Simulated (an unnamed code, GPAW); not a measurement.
# Second-order optical response of SbAs (model structure)

Wanted: χ(2) of SbAs (model structure) below and across the gap. The structure is a model built here, which may or may not match a known phase. The cell is first relaxed with the unnamed code.

Method: DFT, RPBE, plane-wave PAW (GPAW data sets), scalar-relativistic, independent-particle second-harmonic generation, in GPAW 26.7.0.

## 1. The starting structure

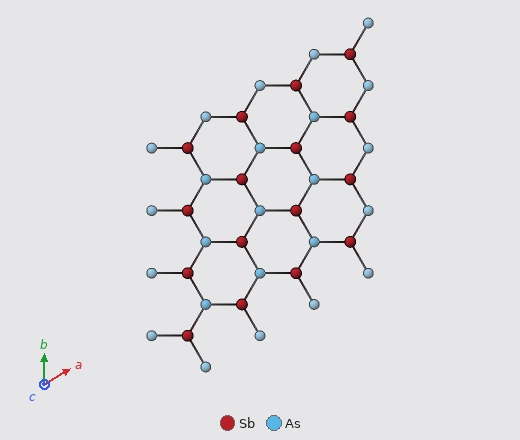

Start, viewed from above; antimony red, arsenic blue. 3×3×1 cells are drawn. Some periodic images of atoms are drawn too.

The cell holds 2 atoms: 1 Sb and 1 As. Its edges and angles: a = 4.048 Å, b = 4.048 Å, c = 26.632 Å, α = 90.0°, β = 90.0°, γ = 60.0°. All Bi replaced by As in a single layer of BiSb. Vacuum lies along c. The height across the vacuum is the one that the program set for its solve, not the one typed.

## 2. Relaxation

The structure was built or cut out here, so it is relaxed before any spectrum is computed.

This step: DFT, RPBE, plane-wave PAW, default files, scalar-relativistic, relaxation (unnamed code).

File input.yaml:

```yaml
crystal:
  lattice:
    - [4.0476692196, 0.0, 0.0]
    - [2.0238346098, 3.5053843703, 0.0]
    - [0.0, 0.0, 17.55749934]
  atoms:
    - { symbol: Sb, position: [0.0, 0.0, 0.54032064] }
    - { symbol: As, position: [0.3333333333, 0.3333333333, 0.45967936] }
  periodic: [true, true, false]
kpoints:
  mp_grid: { grid: [6, 6, 1] }
scf:
  occupations: { method: fermi_dirac, width: 0.05 }
hamiltonian:
  xc: rpbe
output:
  forces: true
  stress: true
relax:
  f_tol: 0.02
  max_steps: 50
  cell: {}
```

On the command line:

```bash
dft run input.yaml --threads 1 --pin off --max-ram 4096MiB --backend cpu --events-out ev --progress --plain --runs-dir out
```

Numbers of over 12 decimals in the logs are rounded to 6 here.

What it wrote:

```text
[...]
--- Relaxed structure (6 steps of the walk, 5 accepted, 1 SCFs on fresh bases) ---
  F+E_penalty+E_count = -11355.24431294 eV   max|allowed force component| = 4.860e-4 eV/Å   (the final SCF, on the basis selected at the relaxed cell)
  cell:  # Å, volume = 354.4629 Å³
    - [3.920311, 0, 0]
    - [1.960155, 3.395089, 0]
    - [0, 0, 26.631718]
  atoms:
    - { symbol: Sb, position: [-3.0068540248110534e-17, -9.251858536388857e-18, 0.357837] }
    - { symbol: As, position: [0.333333, 0.333333, 0.301433] }
[key lines of the parts left out:]
SCF converged after 8 iterations
Free energy (F): -11355.244313 eV
Fermi energy:    -4.374051 eV
P = ½ c Tr σ = 0.0011 N/m
```

Elapsed: 29 s, on 1 thread of Arm Neoverse V1, shared host; peak memory 0.47 GiB.

With the open boundary the program solves in a cell lengthened to 26.6 Å along the normal; volumes below are of that cell.

The steps of the relaxation:

| step | energy less that of the first step (eV) | largest force component (eV/Å) | volume (Å³) |
| --- | --- | --- | --- |
| 1 | 0.0000 | 0.4471 | 377.87 |
| 2 | 0.0822 | 1.4996 | 358.87 |
| 3 | -0.0374 | 0.1439 | 366.37 |
| 4 | -0.0456 | 0.1553 | 359.65 |
| 5 | -0.0490 | 0.0223 | 354.15 |
| 6 | -0.0490 | 0.0006 | 354.46 |
| 7* | -0.0484 | 0.0005 | 354.46 |

Relaxation steps marked * repeat the geometry before them on a plane-wave basis chosen anew for their cell, so energy and pressure can jump there. Relaxation step 2 was tried and not accepted.

Forces are held to the 6 operations that the run works with; a distortion that breaks them can't arise in this run.

| cell as run | before | after | change |
| --- | --- | --- | --- |
| a (Å) | 4.048 | 3.920 | -3.1 % |
| b (Å) | 4.048 | 3.920 | -3.1 % |

The atoms that moved most (Å, along periodic axes as changes of fractional coordinates times the final cell, across vacuum about the mean position):

| atom | dx | dy | dz | length |
| --- | --- | --- | --- | --- |
| Sb1 | 0.000 | 0.000 | 0.043 | 0.043 |
| As2 | 0.000 | 0.000 | -0.043 | 0.043 |

The relaxed structure:

```xyz
2
Lattice="3.9203 0.0000 0.0000 1.9602 3.3951 0.0000 0.0000 0.0000 26.6317" Properties=species:S:1:pos:R:3
Sb    0.0000    0.0000    9.5298
As    1.9602    1.1317    8.0277
```

The relaxation ends with a largest force component of 4.9e-4 eV/Å.

## 3. Ground state

First the ground state: is it a metal or has it a gap?

This step: DFT, RPBE, plane-wave PAW (GPAW data sets), scalar-relativistic, ground state (GPAW 26.7.0).

The cell differs from the one that the last finished run ended in (c 26.632 → 17.557 Å).

File gs.py:

```python
from ase import Atoms
from ase.dft.bandgap import bandgap
from gpaw import GPAW, PW, FermiDirac

atoms = Atoms(['Sb', 'As'],
              cell=[[3.920310834926, -0.000000000029, 0.000000000000],
                    [1.960155417488, 3.395088773763, 0.000000000000],
                    [0.000000000000, 0.000000000000, 17.557499340000]],
              scaled_positions=[[1.000000000000, 1.000000000000, 0.542777169800],
                                [0.333333333333, 0.333333333333, 0.457222830200]],
              pbc=[True, True, False])
atoms.calc = GPAW(mode=PW(450), xc='RPBE', kpts={'size': (7, 7, 1), 'gamma': True},
                  occupations=FermiDirac(0.05), maxiter=150, txt='gs.txt')
print('energy (eV)', atoms.get_potential_energy())
print('Fermi level (eV)', atoms.calc.get_fermi_level())
print('valence electrons', atoms.calc.get_number_of_electrons())
print('gap (eV)', bandgap(atoms.calc, output=None)[0])
print('direct gap (eV)', bandgap(atoms.calc, direct=True, output=None)[0])
atoms.calc.write('gs.gpw')
```

On the command line:

```bash
OMP_NUM_THREADS=1 python gs.py
```

What it wrote:

```text
__  _  _
 | _ |_)|_||  |
 |__||  | ||/\| - 26.7.0

Versions:
  Python: 3.12.14
  ASE:    3.29.0
  Numpy:  2.5.5
  Scipy:  1.18.1
  Libxc:  7.0.0

Input parameters:
  mode=PW(ecut=450.000000),
  kpts=MonkhorstPack(size=(7, 7, 1), gamma=True),
  maxiter=150,
  occupations=Occupations(name='fermi-dirac', width=0.05, fixmagmom=False),
  xc=XC(name='RPBE')

Diagonalizing LCAO Hamiltonian
Converting LCAO to pw mode

[...]
|         11 |         0.590 |     0.000 |
|         12 |         0.590 |     0.000 |

Gap: 1.664 eV
Transition (v -> c):
  (s=0, k=0, n=9, [0.00, 0.00, 0.00]) -> (s=0, k=3, n=10, [0.29, 0.29, 0.00])
Direct/indirect transitions are different
Direct gap: 1.694 eV
Transition at: (s=0, k=0, n=9, [0.00, 0.00, 0.00])
vacuum-level: 2.490  # V

--- standard output ---
energy (eV) -8.390497
Fermi level (eV) -1.906172
valence electrons 20.0
gap (eV) 1.664083
direct gap (eV) 1.693686
[key lines of the parts left out:]
Converged in 11 steps
Free energy:      -8.390497
dipole moment: (-8.499234, 11.409313, 0.034211)  # |e|*Ang
```

This step gave:

```
energy                 : -8.390 eV
Fermi energy           : -1.906 eV
gap on the k-mesh      : 1.664 eV
direct gap on the mesh : 1.694 eV
electrons              : 20
```

There is a gap, 1.66 eV on this mesh (points off the mesh can give less).

## 4. Momentum matrix elements

Second-order sums need momentum matrix elements between all pairs of bands on a mesh that isn't folded by the point group.

This step: DFT, RPBE, plane-wave PAW (GPAW data sets), scalar-relativistic, bands at fixed density, momentum matrix elements (GPAW 26.7.0).

File nlo.py:

```python
from ase.dft.bandgap import bandgap
from gpaw import GPAW, FermiDirac
from gpaw.nlopt.matrixel import make_nlodata

calc = GPAW('gs.gpw').fixed_density(kpts={'size': (16, 16, 1), 'gamma': True}, nbands=26, convergence={'bands': 20},
                                    occupations=FermiDirac(0.001), symmetry={'point_group': False, 'time_reversal': True}, txt='nlo.txt')
print('gap (eV)', bandgap(calc, output=None)[0])
print('direct gap (eV)', bandgap(calc, direct=True, output=None)[0])
print('top band over the Fermi level (eV)', min(calc.get_eigenvalues(kpt=k)[19] for k in range(len(calc.get_ibz_k_points()))) - calc.get_fermi_level())
calc.write('nlo.gpw', mode='all')
make_nlodata('nlo.gpw', ni=0, nf=20).write('mml.npz')
```

On the command line:

```bash
OMP_NUM_THREADS=1 python nlo.py
```

What it wrote:

```text
Diagonalizing LCAO Hamiltonian
Converting LCAO to pw mode
convergence criteria:
- Maximum integral of absolute [eigenst]ate change: 4e-08 eV^2 / valence electron
maximum number of iterations: 150

SCF iterations
|iter     |      energy | eigst |  dens |
|iter:   1||             | +2.50 |       |
|iter:   2||             | +1.30 |       |
|iter:   3||             | +0.33 |       |
[...]
|iter:   9||             | -5.93 |       |
|iter:  10||             | -6.94 |       |
|iter:  11||             | -7.50c|       |
SCF steps: 11
  __  _  _
 | _ |_)|_||  |
[...]
Python: 3.12.14
  ASE:    3.29.0
  Numpy:  2.5.5
  Scipy:  1.18.1
  Libxc:  7.0.0

Input parameters:
  mode=PW(ecut=450.000000),
  convergence={'bands': 20},
  gpts=array([20, 20, 90]),
  kpts=MonkhorstPack(size=(16, 16, 1), gamma=True),
  maxiter=150,
  nbands=26,
  occupations=Occupations(name='fermi-dirac', width=0.001, fixmagmom=False),
  parallel={},
  symmetry=Symmetry(point_group=False),
  xc=XC(name='RPBE')

--- standard output ---
gap (eV) 1.645937
direct gap (eV) 1.693686
top band over the Fermi level (eV) 8.143849
Calculating momentum matrix elements for spin channel 0.
```

## 5. Second-harmonic generation

χ(2) couples two photons to one and vanishes in a crystal with a centre of inversion.

This step: DFT, RPBE, plane-wave PAW (GPAW data sets), scalar-relativistic, independent-particle second-harmonic generation (GPAW 26.7.0).

File shg.py:

```python
import numpy as np
from gpaw.mpi import world
from gpaw.nlopt.basic import NLOData
from gpaw.nlopt.shg import get_shg

nlodata = NLOData.load('mml.npz', comm=world)
w = np.linspace(0.05, 6, 121)
for pol in ['xxy', 'xxz', 'zxx', 'zzz']:
    x = get_shg(nlodata, freqs=w, eta=0.1, pol=pol, eshift=0, gauge='lg', out_name=f'shg_{pol}.npy')
    np.savetxt(f'shg_{pol}.txt', np.c_[w, x[1].real * 1e12, x[1].imag * 1e12], fmt='%.5g', header='eV, Re and Im chi(2) in pm/V')
```

On the command line:

```bash
OMP_NUM_THREADS=1 python shg.py
```

What it wrote:

```text

--- standard output ---
Calculating SHG spectrum (in 1 cores).
Calculation in the lg gauge for element xxy.

Calculating SHG spectrum (in 1 cores).
Calculation in the lg gauge for element xxz.

Calculating SHG spectrum (in 1 cores).
Calculation in the lg gauge for element zxx.

Calculating SHG spectrum (in 1 cores).
Calculation in the lg gauge for element zzz.
```

Read-outs, printed or worked out from the files:

```
largest chi(2) component at low energy : 68.51 nm pm/V
largest chi(2) at a resonance          : 504.0 nm pm/V
```

|χ(2)(−2ω;ω,ω)| against pump photon energy; values in nm pm/V:

| pump photon energy (eV) | xxy | xxz | zxx | zzz |
| --- | --- | --- | --- | --- |
| 1 | 216 | 70.2 | 86.3 | 6.80 |
| 2 | 321 | 68.3 | 142 | 55.8 |
| 3 | 80.9 | 16.1 | 19.3 | 40.5 |
| 4 | 26.9 | 49.1 | 156 | 16.9 |
| 5 | 16.0 | 18.2 | 37.3 | 9.40 |
| 6 | 1.99 | 26.8 | 3.96 | 18.9 |

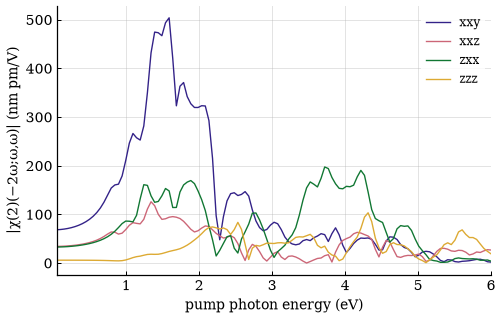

|χ(2)(−2ω;ω,ω)| against pump photon energy.

## 6. Shift current

The shift current is the intrinsic part of the bulk photovoltaic effect.

This step: DFT, RPBE, plane-wave PAW (GPAW data sets), scalar-relativistic, independent-particle shift current (GPAW 26.7.0).

File shift.py:

```python
import numpy as np
from gpaw.mpi import world
from gpaw.nlopt.basic import NLOData
from gpaw.nlopt.shift import get_shift

nlodata = NLOData.load('mml.npz', comm=world)
w = np.linspace(0.0, 8, 121)
for pol in ['xxy', 'xxz', 'zxx', 'zzz']:
    x = get_shift(nlodata, freqs=w, eta=0.1, pol=pol, eshift=0, Etol=0.01, out_name=f'shift_{pol}.npy')
    np.savetxt(f'shift_{pol}.txt', np.c_[w, x[1].real * 1e6], fmt='%.5g', header='eV, sigma in uA/V^2')
```

On the command line:

```bash
OMP_NUM_THREADS=1 python shift.py
```

What it wrote:

```text

--- standard output ---
Calculating shift current (in 1 cores).
Calculation for element xxy.

Calculating shift current (in 1 cores).
Calculation for element xxz.

Calculating shift current (in 1 cores).
Calculation for element zxx.

Calculating shift current (in 1 cores).
Calculation for element zzz.
```

This step gave:

| Item | Value |
| --- | --- |
| largest shift conductivity in size | 40.42 nm uA/V² |

The shift-current conductivity by photon energy; values in nm uA/V²:

| photon energy (eV) | xxy | xxz | zxx | zzz |
| --- | --- | --- | --- | --- |
| 0.0 | 0 | 0 | 0 | 0 |
| 0.5 | -0.163 | 0.0443 | 0.0249 | 0.00832 |
| 1.0 | -0.420 | 0.110 | 0.0680 | 0.0160 |
| 1.5 | -1.43 | 0.324 | 0.341 | 0.0175 |
| 2.0 | -5.24 | 1.32 | 0.712 | -0.146 |
| 2.5 | -16.0 | 4.26 | 1.79 | -0.402 |
| 3.0 | -31.6 | 8.54 | 2.95 | -0.295 |
| 3.5 | -17.1 | 11.0 | 2.65 | -0.176 |
| 4.0 | -9.49 | 5.32 | 1.58 | 0.764 |
| 4.5 | -16.8 | 2.04 | 1.74 | 2.83 |
| 5.0 | -9.17 | 4.09 | 2.98 | 14.7 |
| 5.5 | -4.04 | 5.04 | 1.93 | 13.7 |
| 6.0 | -0.470 | 2.28 | 0.980 | 6.17 |
| 6.5 | 0.223 | 2.97 | 0.401 | 5.07 |
| 7.0 | -0.00562 | 4.29 | 1.28 | 4.58 |
| 7.5 | -2.26 | 3.46 | 4.71 | 4.74 |
| 8.0 | -1.20 | 1.04 | 1.09 | 4.70 |

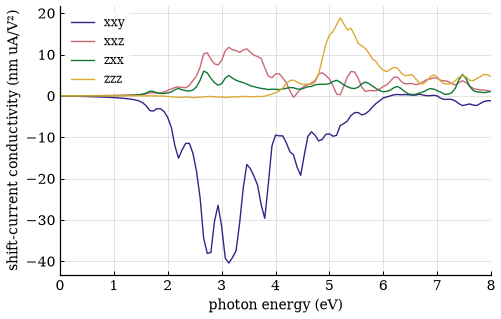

Shift-current conductivity against photon energy.

## 7. Scissors in SHG of 1 eV

The gap is opened by hand; the transitions move up and the static response falls.

This step: DFT, RPBE, plane-wave PAW (GPAW data sets), scalar-relativistic, independent-particle second-harmonic generation (GPAW 26.7.0).

File shg.py:

```python
import numpy as np
from gpaw.mpi import world
from gpaw.nlopt.basic import NLOData
from gpaw.nlopt.shg import get_shg

nlodata = NLOData.load('mml.npz', comm=world)
w = np.linspace(0.05, 6, 121)
for pol in ['xxy', 'xxz']:
    x = get_shg(nlodata, freqs=w, eta=0.1, pol=pol, eshift=1, gauge='lg', out_name=f'shg_{pol}.npy')
    np.savetxt(f'shg_{pol}.txt', np.c_[w, x[1].real * 1e12, x[1].imag * 1e12], fmt='%.5g', header='eV, Re and Im chi(2) in pm/V')
```

On the command line:

```bash
OMP_NUM_THREADS=1 python shg.py
```

What it wrote:

```text

--- standard output ---
Calculating SHG spectrum (in 1 cores).
Calculation in the lg gauge for element xxy.

Calculating SHG spectrum (in 1 cores).
Calculation in the lg gauge for element xxz.
```

Numbers from this step:

| Item | Value |
| --- | --- |
| largest chi(2) component at low energy | 32.04 nm pm/V |
| largest chi(2) at a resonance | 354.6 nm pm/V |

Table of |χ(2)(−2ω;ω,ω)| by pump photon energy; values in nm pm/V:

| pump photon energy (eV) | xxy | xxz |
| --- | --- | --- |
| 0.5 | 36.4 | 19.7 |
| 1.0 | 58.1 | 28.1 |
| 1.5 | 150 | 50.6 |
| 2.0 | 322 | 67.8 |
| 2.5 | 149 | 45.4 |
| 3.0 | 119 | 31.8 |
| 3.5 | 61.9 | 20.7 |
| 4.0 | 33.3 | 39.7 |
| 4.5 | 30.4 | 4.02 |
| 5.0 | 57.9 | 42.8 |
| 5.5 | 30.0 | 16.1 |
| 6.0 | 18.3 | 3.65 |

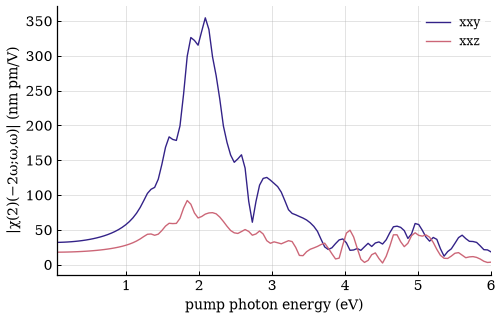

|χ(2)(−2ω;ω,ω)|, plotted against pump photon energy.

The low-energy χ(2) xxy goes from 68.5 to 32.0 nm pm/V.

## 8. Results

```yaml
largest_chi_2_component_at_low_energy_second_harmonic_generation_xxy: 68.5 nm pm/V
largest_shift_conductivity_in_size_shift_current: 40.4 nm uA/V²
largest_chi_2_component_at_low_energy_scissors_in_shg_of_1_ev_xxy: 32.0 nm pm/V
```

What this shows: χ(2) at low energy, read on the largest component that both runs hold, moves in “scissors in SHG of 1 eV” (-53 %). The largest component at low energy is 68.5 nm pm/V; the highest resonance of the components run reaches 504 nm pm/V on the program's fine grid, a height that hangs on mesh and broadening. Heights and fine structure depend on the k-mesh and the broadening typed. These are independent-particle sums without local fields or excitons; the scissors shift is typed, and χ(2) falls as the gap grows. The scripts print values over the cell's volume; the tables give them times the cell height, 1.76 nm. Spin-orbit coupling is left out although heavy atoms are present.

[Machine, clock and banner lines and Python warnings are left out of the logs.]

[Logs are printed without paths, hosts, clocks, repeated set-up lines and the standing remarks that a program may print on its own settings, such as how far it seeks lower states.]

[Hosts, paths, dates, database ids (printed as entryN), source tags and the programs' standing remarks are cut or masked in the printed files.]
